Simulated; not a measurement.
# ε₂ of CdTe by r²SCAN, LDA and PBE

CdTe (space group F4̄3m, No. 216), with a = 6.410 Å. The same cell was run with r²SCAN, LDA and PBE on 8 × 8 × 8 k-points, from independent transitions between the bands. The plot shows ε₂.

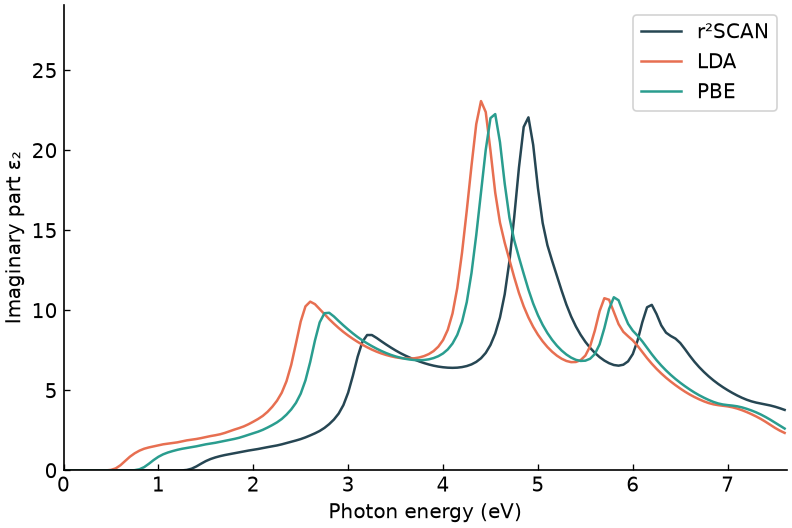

| functional | smallest vertical gap (eV) | ε∞ | one peak of ε₂ (eV) |
| --- | --- | --- | --- |
| r²SCAN | 1.39 | 7.57 | 4.9 |
| LDA | 0.61 | 9.95 | 4.4 |
| PBE | 0.87 | 9.01 | 4.5 |

r²SCAN opens the widest vertical gap, 1.39 eV, 0.78 eV more than LDA, and has the lowest ε∞. Small bumps can be left over from the k-mesh. Excitons are missing, so measured absorption is stronger near its onset. Local fields are left out. These functionals as a rule give too small a gap, while the missing spin–orbit coupling, sizeable for Te, as a rule widens it.

Values given without a source come from calculations.

Measured cost of the runs behind these results (SCF and optical response, CdTe, 2 atoms, k-mesh 6×6×6, dense mesh 8×8×8), all on 4 threads of AMD EPYC 7R43 (Zen 3), shared host:

| level | cutoff | wall time |
| --- | --- | --- |
| PBE | 420 eV | 13 s |
| LDA | 420 eV | 13 s |
| r2SCAN | 500 eV | 21 s |
